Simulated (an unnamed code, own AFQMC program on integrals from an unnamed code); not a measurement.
**BSiH₃ (singlet): AFQMC on the coupled-cluster ladder at distance Si1–B2 = 1.699 Å, cc-pVDZ**

How near does AFQMC come to the top of the ladder for BSiH₃ (singlet)?

Method: cc-pVDZ, frozen cores; program: unnamed code, Gaussian basis, and an in-house AFQMC program on its integrals; all values are calculated.

Plan: PBE (unrestricted); r2SCAN (unrestricted); PBE0 (unrestricted); B3LYP (unrestricted); wB97M-V (unrestricted); B2PLYP (unrestricted); CCSD(T) on RHF; CCSDT(Q) on RHF; Phaseless AFQMC, CISD trial on RHF; Phaseless AFQMC, single-determinant trial on RHF; Free-projection AFQMC, CISD trial on RHF; Phaseless AFQMC, CID trial on RHF; UHF; CCSD(T) on UHF; CCSDT(Q) on UHF; Phaseless AFQMC, CISD trial on UHF; Phaseless AFQMC, single-determinant trial on UHF; Free-projection AFQMC, CISD trial on UHF.

3 further runs of the same task are left out: 3 that didn't finish.

### Step 1. What is computed

The geometry derives from a PBE0/def2-TZVP stationary point (not a proven minimum). One bond is set to the value named and the two fragments are kept rigid.

5 atoms, charge 0, spin multiplicity 1.

Atoms are counted from 1 here; the program's logs count them from 0.

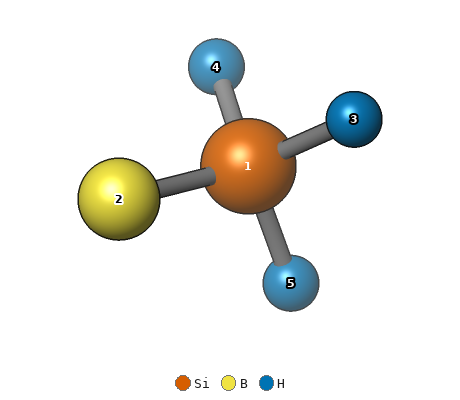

The structure; silicon orange, boron yellow, hydrogen blue; atoms are numbered from 1 in the order of the file.

### Step 2. PBE (unrestricted)

The input, in.yaml:

```yaml
crystal:
  periodic: [false, false, false]
  atoms:
    - {symbol: Si, position_ang: [-0.401406, -0.003470, 0.000339]}
    - {symbol: B, position_ang: [1.297530, 0.011217, -0.001095]}
    - {symbol: H, position_ang: [-0.922856, 1.393873, 0.002833]}
    - {symbol: H, position_ang: [-0.903643, -0.710524, 1.213729]}
    - {symbol: H, position_ang: [-0.905722, -0.706967, -1.214256]}
basis:
  gaussian: {orbitals: cc-pVDZ}
magnetization: {spin_polarized: true, initial_magnetization: 0}
hamiltonian: {xc: {name: PBE}}
output: {orbitals: {seedname: orbitals}}
```

Started as:

```console
dft run in.yaml --threads 1 --pin off --events-out ev --progress --plain --max-ram 1382MiB
```

The program printed:

```text
Functional definition: PBE
  name "PBE"
  cite "Perdew, Burke & Ernzerhof, Phys. Rev. Lett. 77, 3865 (1996) doi:10.1103/PhysRevLett.77.3865"
  parent pbe
  parameter kappa = 0.804
  parameter beta = 0.06672455060314922
  exchange = pbe_x(kappa = kappa, mu = beta*pi^2/3)
  correlation = pbe_c(beta = beta)
566 factors; their error is unknown
mean field evaluation 1: about -8589.8958 eV, gradient 9.2e0 eV
mean field evaluation 2: about -8590.2718 eV, gradient 7.3e0 eV
mean field evaluation 4: about -8590.7622 eV, gradient 3.1e-1 eV
mean field evaluation 8: about -8590.7431 eV, gradient 7.7e-2 eV
mean field evaluation 16: about -8590.7433 eV, gradient 1.6e-5 eV
mean field evaluation 32: about -8591.0608 eV, gradient 1.4e-2 eV
mean field evaluation 64: about -8590.7433 eV, gradient 1.1e-5 eV
mean field evaluation 96: about -8590.9967 eV, gradient 1.1e0 eV
mean field evaluation 128: about -8590.4557 eV, gradient 2.6e0 eV
mean field evaluation 160: about -8590.3708 eV, gradient 4.0e0 eV
mean field evaluation 192: about -8590.7625 eV, gradient 2.6e0 eV
mean field evaluation 224: about -8591.0436 eV, gradient 9.3e-1 eV
mean field -8591.06083783 eV, -315.7156625600 hartree, gradient 1.3e-6 eV, S^2 0.717221; 16 other end points of the search recorded, 0 dependent functions left out
reference -8591.06086843 eV, -315.7156636844 hartree; 11, 11 occupied and 36, 36 virtual orbitals, 566 factors
Total energy: -8591.06086843 eV, -315.7156636844 hartree
```

Wall time 19 s (1 thread of Intel Xeon Platinum 8488C (Sapphire Rapids), shared host).

From the report: ⟨S²⟩ of the determinant 0.717 (pure singlet: 0.00). The determinant is far from a pure spin state, so its energy mixes those of several spin states (harmless only where they are near-degenerate, as at dissociation).

### Step 3. r2SCAN (unrestricted)

in.yaml, as its differences from that of step 2:

```diff
@@ -11,3 +11,2 @@
 magnetization: {spin_polarized: true, initial_magnetization: 0}
-hamiltonian: {xc: {name: PBE}}
-output: {orbitals: {seedname: orbitals}}
+hamiltonian: {xc: {name: r2SCAN}}
```

Same command.

The program printed, cut to the lines that bear on the results:

```text
Functional definition: r2SCAN
  name "r2SCAN"
  cite "Furness, Kaplan, Ning, Perdew & Sun, J. Phys. Chem. Lett. 11, 8208 (2020) doi:10.1021/acs.jpclett.0c02405"
  cite "Furness, Kaplan, Ning, Perdew & Sun, J. Phys. Chem. Lett. 11, 9248 (2020) doi:10.1021/acs.jpclett.0c03077"
  parent r2scan
[...]
566 factors; their error is unknown
[...]
mean field -8595.31494223 eV, -315.8719980131 hartree, gradient 4.7e-6 eV, S^2 0.795926; 13 other end points of the search recorded, 0 dependent functions left out
reference -8595.31495256 eV, -315.8719983927 hartree; 11, 11 occupied and 36, 36 virtual orbitals, 566 factors
Total energy: -8595.31495256 eV, -315.8719983927 hartree
```

Run time: 24 s. Hardware: 1 thread of Intel Xeon Platinum 8488C (Sapphire Rapids), shared host.

From the report: ⟨S²⟩ of the determinant 0.796 (pure singlet: 0.00). The determinant is far from a pure spin state, so its energy mixes those of several spin states (harmless only where they are near-degenerate, as at dissociation).

### Step 4. PBE0 (unrestricted)

in.yaml, as its differences from that of step 3:

```diff
@@ -11,2 +11,3 @@
 magnetization: {spin_polarized: true, initial_magnetization: 0}
-hamiltonian: {xc: {name: r2SCAN}}
+hamiltonian: {xc: {name: PBE0}}
+output: {orbitals: {seedname: orbitals}}
```

Same command.

The program printed, cut to the lines that bear on the results:

```text
Functional definition: PBE0
  name "PBE0"
  cite "Adamo & Barone, J. Chem. Phys. 110, 6158 (1999) doi:10.1063/1.478522"
  cite "Perdew, Burke & Ernzerhof, Phys. Rev. Lett. 77, 3865 (1996) doi:10.1103/PhysRevLett.77.3865"
  parent pbe
[...]
444 factors; integrals over basis functions are off by at most 8.7e-4 eV
[...]
mean field -8592.15193653 eV, -315.7557596977 hartree, gradient 5.9e-6 eV, S^2 0.732158; 8 other end points of the search recorded, 0 dependent functions left out
reference -8592.15195962 eV, -315.7557605461 hartree; 11, 11 occupied and 36, 36 virtual orbitals, 444 factors
Total energy: -8592.15195962 eV, -315.7557605461 hartree
```

It took 13 s on 1 thread of Intel Xeon Platinum 8488C (Sapphire Rapids), shared host.

From the report: ⟨S²⟩ of the determinant 0.732 (pure singlet: 0.00). The determinant is far from a pure spin state, so its energy mixes those of several spin states (harmless only where they are near-degenerate, as at dissociation).

### Step 5. B3LYP (unrestricted)

in.yaml, as its differences from that of step 4:

```diff
@@ -11,3 +11,2 @@
 magnetization: {spin_polarized: true, initial_magnetization: 0}
-hamiltonian: {xc: {name: PBE0}}
-output: {orbitals: {seedname: orbitals}}
+hamiltonian: {xc: {name: B3LYP}}
```

Launched as before.

The program printed, cut to the lines that bear on the results:

```text
Functional definition: B3LYP
  name "B3LYP"
  cite "Stephens, Devlin, Chabalowski & Frisch, J. Phys. Chem. 98, 11623 (1994) doi:10.1021/j100096a001"
  cite "Becke, Phys. Rev. A 38, 3098 (1988) doi:10.1103/PhysRevA.38.3098"
  cite "Lee, Yang & Parr, Phys. Rev. B 37, 785 (1988) doi:10.1103/PhysRevB.37.785"
  cite "Vosko, Wilk & Nusair, Can. J. Phys. 58, 1200 (1980) doi:10.1139/p80-159"
[...]
444 factors; integrals over basis functions are off by at most 8.7e-4 eV
[...]
mean field -8597.32737037 eV, -315.9459533833 hartree, gradient 1.4e-6 eV, S^2 0.662333; 11 other end points of the search recorded, 0 dependent functions left out
reference -8597.32758162 eV, -315.9459611464 hartree; 11, 11 occupied and 36, 36 virtual orbitals, 444 factors
Total energy: -8597.32758162 eV, -315.9459611464 hartree
```

It took 11 s on 1 thread of Intel Xeon Platinum 8488C (Sapphire Rapids), shared host.

From the report: ⟨S²⟩ of the determinant 0.662 (pure singlet: 0.00). The determinant is far from a pure spin state, so its energy mixes those of several spin states (harmless only where they are near-degenerate, as at dissociation).

### Step 6. wB97M-V (unrestricted)

in.yaml, as its differences from that of step 5:

```diff
@@ -11,2 +11,3 @@
 magnetization: {spin_polarized: true, initial_magnetization: 0}
-hamiltonian: {xc: {name: B3LYP}}
+hamiltonian: {xc: {name: wB97M-V}}
+output: {orbitals: {seedname: orbitals}}
```

Same command.

The program printed, cut to the lines that bear on the results:

```text
Functional definition: wB97M-V
  name "wB97M-V"
  cite "Mardirossian & Head-Gordon, J. Chem. Phys. 144, 214110 (2016) doi:10.1063/1.4952647"
  cite "Becke, J. Chem. Phys. 107, 8554 (1997) doi:10.1063/1.475007"
  cite "Vydrov & Van Voorhis, J. Chem. Phys. 133, 244103 (2010) doi:10.1063/1.3521275"
  # Of w^i u^j: cxij and so on, Table III.
[...]
  gx(w, u) = 1 - cx + cx01*u + cx10*w
  gss(w, u) = css00 + css04*u^4 + css10*w + css20*w^2 + css43*w^4*u^3
  gos(w, u) = cos00 + cos10*w + (cos20 + cos21*u)*w^2 + (cos60 + cos61*u)*w^6
[...]
      + integral(e_c_pw_mod_opposite_spin*gos(b97_w_opposite, b97_u_opposite)) + vv10(b, c)
444 factors; integrals over basis functions are off by at most 8.7e-4 eV
169 factors; integrals over basis functions are off by at most 1.3e-5 eV
[...]
mean field -8595.18652977 eV, -315.8672789422 hartree, gradient 9.6e-6 eV, S^2 0.363059; 8 other end points of the search recorded, 0 dependent functions left out
reference -8595.18656526 eV, -315.8672802467 hartree; 11, 11 occupied and 36, 36 virtual orbitals, 444 factors
Total energy: -8595.18656526 eV, -315.8672802467 hartree
```

Wall time 41 s (1 thread of Intel Xeon Platinum 8488C (Sapphire Rapids), shared host).

From the report: ⟨S²⟩ of the determinant 0.363 (pure singlet: 0.00).

### Step 7. B2PLYP (unrestricted)

in.yaml, as its differences from that of step 6:

```diff
@@ -11,3 +11,3 @@
 magnetization: {spin_polarized: true, initial_magnetization: 0}
-hamiltonian: {xc: {name: wB97M-V}}
-output: {orbitals: {seedname: orbitals}}
+hamiltonian: {xc: {name: B2PLYP}}
+correlation: {electrons: outside_noble_gas}
```

The command is unchanged.

The program printed, cut to the lines that bear on the results:

```text
Functional definition: B2PLYP
  name "B2PLYP"
  cite "Grimme, J. Chem. Phys. 124, 034108 (2006) doi:10.1063/1.2148954"
  cite "Becke, Phys. Rev. A 38, 3098 (1988) doi:10.1103/PhysRevA.38.3098"
  cite "Lee, Yang & Parr, Phys. Rev. B 37, 785 (1988) doi:10.1103/PhysRevB.37.785"
[...]
444 factors; integrals over basis functions are off by at most 8.7e-4 eV
[...]
mean field -8590.68436116 eV, -315.7018272975 hartree, gradient 2.2e-10 eV, S^2 0.724773; 8 other end points of the search recorded, 0 dependent functions left out
6 core orbitals not correlated: weight in the atoms' cores, before any rotation towards them, 1.000 or more for the frozen orbitals, at most 0.000 for the correlated occupied ones
reference -8590.68449659 eV, -315.7018322746 hartree; 5, 5 occupied and 36, 36 virtual orbitals, 444 factors
second order -5.05396941 eV of doubles, -0.00000000 eV of singles
Total energy: -8592.04906833 eV, -315.7519793612 hartree
```

Run time: 18 s. Hardware: 1 thread of Intel Xeon Platinum 8488C (Sapphire Rapids), shared host.

From the report: ⟨S²⟩ of the determinant 0.725 (pure singlet: 0.00). The determinant is far from a pure spin state, so its energy mixes those of several spin states (harmless only where they are near-degenerate, as at dissociation).

### Step 8. CCSD(T) on RHF

in.yaml, as its differences from that of step 7:

```diff
@@ -10,4 +10,3 @@
   gaussian: {orbitals: cc-pVDZ}
-magnetization: {spin_polarized: true, initial_magnetization: 0}
-hamiltonian: {xc: {name: B2PLYP}}
-correlation: {electrons: outside_noble_gas}
+magnetization: {spin_polarized: false}
+correlation: {method: ccsd_t, electrons: outside_noble_gas, hamiltonian_folder: ham}
```

Same command.

The program printed, cut to the lines that bear on the results:

```text
Functional definition: HF
  name "HF"
  cite "Fock, Z. Phys. 61, 126 (1930) doi:10.1007/BF01340294"
  parent pbe
[...]
444 factors; integrals over basis functions are off by at most 8.7e-4 eV
[...]
mean field -8575.42041229 eV, -315.1408875229 hartree, gradient 1.9e-6 eV, S^2 0.000000; 2 other end points of the search recorded, 0 dependent functions left out; unrestricted orbitals would lower it
[...]
determinant -8575.42041229 eV, -315.1408875229 hartree, with singles and doubles -8581.09306066 eV, -315.3493535056 hartree
determinant -8572.28680492 eV, -315.0257295762 hartree, with singles and doubles -8577.70703446 eV, -315.2249193379 hartree
determinant -8572.28635971 eV, -315.0257132150 hartree, with singles and doubles -8577.70853900 eV, -315.2249746286 hartree
6 core orbitals not correlated: weight in the atoms' cores, before any rotation towards them, 1.000 or more for the frozen orbitals, at most 0.000 for the correlated occupied ones
reference -8575.42041229 eV, -315.1408875229 hartree; 5, 5 occupied and 36, 36 virtual orbitals, 444 factors
second order -4.33648340 eV of doubles, -0.00000000 eV of singles
cycle   1  -5.67352742 eV  change   -8.8e-4 eV  update   1.9e-3
[...]
cycle   7  -5.67533364 eV  change   -8.9e-6 eV  update   5.5e-6
perturbative correction -0.16020919 eV, -0.0058875793 hartree
Total energy: -8581.25595513 eV, -315.3553397668 hartree
```

It took 0.72 s on 1 thread of Intel Xeon Platinum 8488C (Sapphire Rapids), shared host.

From the report: correlation -5.8355 eV; T1 0.019; largest double amplitude 0.13.

This run also writes the integrals to the folder ham.

### Step 9. CCSDT(Q) on RHF

in.yaml, as its differences from that of step 8:

```diff
@@ -11,2 +11,2 @@
 magnetization: {spin_polarized: false}
-correlation: {method: ccsd_t, electrons: outside_noble_gas, hamiltonian_folder: ham}
+correlation: {method: ccsdt_q, electrons: outside_noble_gas}
```

Same command.

The program printed, cut to the lines that bear on the results:

```text
Functional definition: HF
  name "HF"
  cite "Fock, Z. Phys. 61, 126 (1930) doi:10.1007/BF01340294"
  parent pbe
[...]
895 factors; integrals over basis functions are off by at most 1.9e-7 eV
[...]
mean field -8575.42044829 eV, -315.1408888460 hartree, gradient 1.9e-6 eV, S^2 0.000000; 2 other end points of the search recorded, 0 dependent functions left out; unrestricted orbitals would lower it
[...]
determinant -8575.42044829 eV, -315.1408888460 hartree, with singles and doubles -8581.09308285 eV, -315.3493543211 hartree
determinant -8572.28685236 eV, -315.0257313193 hartree, with singles and doubles -8577.70703861 eV, -315.2249194901 hartree
determinant -8572.28640716 eV, -315.0257149587 hartree, with singles and doubles -8577.70858701 eV, -315.2249763928 hartree
6 core orbitals not correlated: weight in the atoms' cores, before any rotation towards them, 1.000 or more for the frozen orbitals, at most 0.000 for the correlated occupied ones
reference -8575.42044829 eV, -315.1408888460 hartree; 5, 5 occupied and 36, 36 virtual orbitals, 895 factors
second order -4.33651264 eV of doubles, -0.00000000 eV of singles
cycle   1  -5.20519541 eV  change   -8.7e-1 eV  update   9.3e-2
[...]
cycle  17  -5.87252506 eV  change    2.4e-7 eV  update   3.2e-7
perturbative correction -0.01018544 eV, -0.0003743079 hartree
Total energy: -8581.30315879 eV, -315.3570744694 hartree
```

It took 5.5 s on 1 thread of Intel Xeon Platinum 8488C (Sapphire Rapids), shared host.

From the report: correlation -5.8827 eV; T1 0.020; largest double amplitude 0.15.

### Step 10. Phaseless AFQMC, CISD trial on RHF

It reads the integrals that the CCSD(T) run on this determinant wrote.

Started as:

```console
afqmc ham --method phaseless --trial cisd --walkers 60 --populations 1 --least-time 40 --time-step 0.005 --steps-per-block 50 --equilibration-blocks 28 --max-blocks 300 --target-error 0.00038 --factor-cut 1e-05 --seed 3650 --release-times 0.24,0.51,0.99,1.62,2.4 --release-step 0.03 --release-every 4 --taylor-order 6
```

The program printed:

```text
orbitals 41  electrons 5 5  factors 318 of 444
reference energy -315.14088752 Eh
CCSD correlation -0.20856429 Eh in 12 cycles, weight of the determinant in the CISD state 0.8430
energy of the start -315.349452 Eh
 block  time / (1/Eh)  mean weight  energy / Eh
     1     0.250  1.0017  -315.346057
     2     0.500  0.9986  -315.346518
     3     0.750  1.0010  -315.348951
     4     1.000  0.9991  -315.349482
     5     1.250  0.9994  -315.351327
     6     1.500  0.9991  -315.351635
     7     1.750  1.0011  -315.352306
     8     2.000  1.0008  -315.352742
     9     2.250  1.0000  -315.352832
    10     2.500  0.9987  -315.354846
    17     4.250  1.0036  -315.356403
    25     6.250  1.0025  -315.357581
    33     8.250  1.0013  -315.354043
    41    10.250  0.9992  -315.352603
    49    12.250  1.0005  -315.361298
    57    14.250  0.9999  -315.351051
    65    16.250  0.9978  -315.352851
    73    18.250  1.0012  -315.355364
    81    20.250  1.0034  -315.357827
    89    22.250  0.9993  -315.356163
    97    24.250  1.0028  -315.353682
   105    26.250  1.0006  -315.352402
   113    28.250  0.9996  -315.357434
   121    30.250  1.0009  -315.366243
   129    32.250  0.9986  -315.354698
   137    34.250  0.9978  -315.352038
   145    36.250  1.0000  -315.360789
   153    38.250  1.0010  -315.375121
   161    40.250  0.9983  -315.356053
   169    42.250  1.0007  -315.356634
   177    44.250  0.9968  -315.363689
   185    46.250  1.0024  -315.356817
   193    48.250  0.9984  -315.356082
   201    50.250  1.0005  -315.353630
   209    52.250  0.9984  -315.353027
   217    54.250  0.9993  -315.355468
   225    56.250  1.0000  -315.351138
   233    58.250  1.0015  -315.354635
   241    60.250  0.9993  -315.357966
   249    62.250  1.0004  -315.354397
   257    64.250  0.9987  -315.361594
   265    66.250  0.9989  -315.355597
   273    68.250  0.9996  -315.352667
   281    70.250  1.0000  -315.354203
   289    72.250  0.9989  -315.364721
   297    74.250  0.9989  -315.367293
   305    76.250  1.0023  -315.355562
   313    78.250  0.9994  -315.355541
   321    80.250  0.9995  -315.355656
blocks merged  error / Eh  count
     1  0.000246  300
     2  0.000315  150
     4  0.000378  75
     8  0.000460  37
    16  0.000488  18
    32  0.000492  9
released: time / (1/Eh)  energy / Eh  error  mean overlap
  0.24  -315.357240  0.000558  1.0008
  0.51  -315.357491  0.000528  0.9950
  0.99  -315.358150  0.000615  0.9840
  1.62  -315.358113  0.000765  0.9782
  2.40  -315.356770  0.000933  1.0235
energy -315.356898 +/- 0.000488 Eh
```

Energy -8581.2984 ± 0.0133 eV. Caveats: constraint bias not in the error.

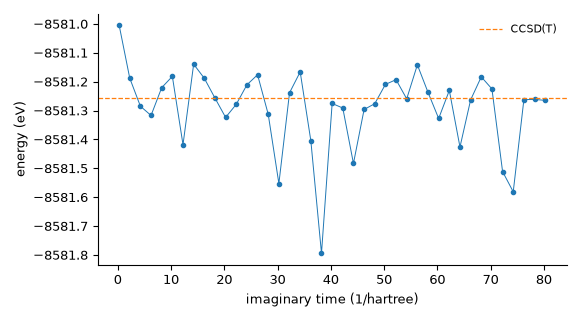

Block energies along the walk.

### Step 11. Phaseless AFQMC, single-determinant trial on RHF

It reads the integrals that the CCSD(T) run on this determinant wrote.

Started as:

```console
afqmc ham --method phaseless --trial hf --walkers 120 --populations 1 --least-time 40 --time-step 0.005 --steps-per-block 20 --equilibration-blocks 112 --max-blocks 600 --target-error 0.00114 --factor-cut 1e-05 --seed 6041 --taylor-order 6
```

The program printed:

```text
orbitals 41  electrons 5 5  factors 318 of 444
reference energy -315.14088752 Eh
CCSD correlation -0.20856429 Eh in 12 cycles, weight of the determinant in the CISD state 0.8430
energy of the start -315.140887 Eh
 block  time / (1/Eh)  mean weight  energy / Eh
     1     0.100  1.0004  -315.174437
     2     0.200  1.0001  -315.200633
     3     0.300  1.0021  -315.223305
     4     0.400  1.0012  -315.242233
     5     0.500  1.0012  -315.257857
     6     0.600  1.0021  -315.264946
     7     0.700  1.0030  -315.282744
     8     0.800  1.0015  -315.295570
     9     0.900  1.0003  -315.301213
    10     1.000  1.0019  -315.312110
    18     1.800  1.0001  -315.335248
    35     3.500  1.0011  -315.344435
    52     5.200  1.0010  -315.368736
    69     6.900  1.0003  -315.354954
    86     8.600  1.0000  -315.361305
   103    10.300  1.0000  -315.373199
   120    12.000  0.9994  -315.354220
   137    13.700  1.0015  -315.338967
   154    15.400  1.0011  -315.354563
   171    17.100  0.9977  -315.403489
   188    18.800  1.0003  -315.376927
   205    20.500  1.0002  -315.362017
   222    22.200  0.9988  -315.349448
   239    23.900  1.0006  -315.368607
   256    25.600  0.9999  -315.367045
   273    27.300  1.0010  -315.382502
   290    29.000  1.0000  -315.357026
   307    30.700  0.9982  -315.347505
   324    32.400  0.9998  -315.359190
   341    34.100  1.0013  -315.377785
   358    35.800  1.0003  -315.346746
   375    37.500  0.9989  -315.354975
   392    39.200  1.0021  -315.368743
   409    40.900  1.0003  -315.342211
   426    42.600  1.0010  -315.348166
   443    44.300  1.0011  -315.365769
   460    46.000  1.0011  -315.387488
   477    47.700  1.0011  -315.338584
   494    49.400  0.9996  -315.337779
   511    51.100  0.9993  -315.345100
   528    52.800  1.0003  -315.347027
   545    54.500  0.9998  -315.359533
   562    56.200  0.9998  -315.350631
   579    57.900  1.0004  -315.365151
   596    59.600  0.9999  -315.360255
   613    61.300  1.0005  -315.369080
   630    63.000  1.0015  -315.348215
   647    64.700  1.0005  -315.364150
   664    66.400  1.0008  -315.378086
   681    68.100  0.9981  -315.357390
   698    69.800  1.0004  -315.337847
blocks merged  error / Eh  count
     1  0.000824  600
     2  0.001057  300
     4  0.001366  150
     8  0.001728  75
    16  0.002040  37
    32  0.002401  18
    64  0.002358  9
energy -315.360026 +/- 0.002401 Eh
```

Energy -8581.3835 ± 0.0653 eV. Caveats: constraint bias not in the error; error above the target.

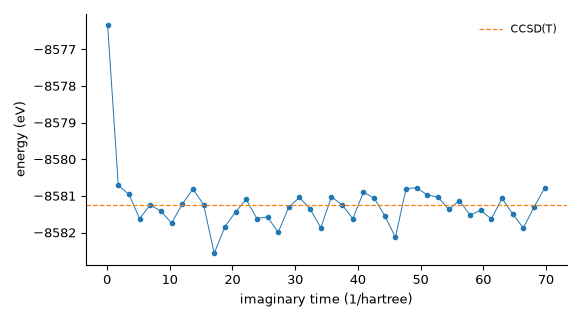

Block energies along the walk.

[end of part 1 of 2]
